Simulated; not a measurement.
# Charge states of O_i in NbPO₅

An O interstitial, placed in a void with 5 neighbours (O_i) in NbPO₅ (P4/n), in a supercell of 56 atoms. The total energies were computed with PBEsol. Formation energies are given with chemical potentials of the pure elements. For O this is the O-rich limit, where the defect costs the least; other conditions shift all charge states alike. Each straight piece belongs to one charge state, whose charge is the slope; dots mark the transition levels.

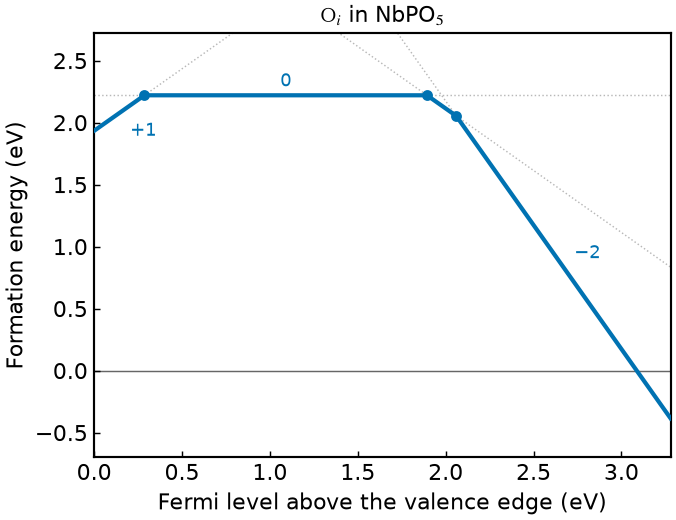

From the valence edge to the conduction edge the lowest charge state goes +1 → 0 → −1 → −2. The transition levels are ε(+1/0) = 0.29 eV, ε(0/−1) = 1.89 eV and ε(−1/−2) = 2.06 eV, counted from the valence edge. The formation energy is negative above about 3.1 eV; the crystal would take up the defect until the Fermi level leaves that range.

Charge states from +1 to −2 were run. Only this site was run; in some charge states another one may be lower. The corrections for finite cell size reach 0.31 eV. The gap of 3.28 eV is that of PBEsol, which is as a rule too small; with a hybrid functional levels can move by several tenths of an eV too. The host's structure is taken as given; whether NbPO₅ has it at room conditions isn't tested.

Measured cost of this study's runs, whether or not they are used above, all on 4 threads of Arm Neoverse V1, shared host:

| run | level | formula | atoms | charge | k-mesh | cutoff | runs | wall time |
| --- | --- | --- | --- | --- | --- | --- | --- | --- |
| relaxation of atoms | PBEsol | Nb8P8O41 | 57 | -2 to 0 | 1×1×1 | 420 eV | 2 | 2.2 to 2.8 min each |
| relaxation of atoms | PBEsol, spin-polarised | Nb8P8O41 | 57 | -2 to +1 | 1×1×1 | 420 eV | 4 | 3.2 to 6 min each |
| relaxation of atoms | PBEsol | NbPO5 | 28 | 0 | 1×1×2 | 420 eV | 1 | 8.7 s |
| SCF and bands | PBEsol | NbPO5 | 14 | 0 | 5×5×7 | 420 eV | 2 | 82 to 84 s each |
| SCF, from a saved state | PBEsol | Nb8P8O41 | 57 | -2 to 0 | 2×2×2 | 420 eV | 6 | 48 to 72 s each |
| SCF and fields at the nuclei, from a saved state | PBEsol, spin-polarised | Nb8P8O41 | 57 | -2 to +1 | 2×2×2 | 420 eV | 4 | 1.7 to 2.5 min each |
| SCF | PBEsol | NbPO5 | 28 | 0 | 2×2×4 | 420 eV | 1 | 12 s |
| place-levels (post-processing) | PBEsol | Nb8P8O41 | 57 | 0 | – | – | 1 | 0.59 s |

Each time is that of one step. Some steps read the files of earlier runs, which need not all be listed here.
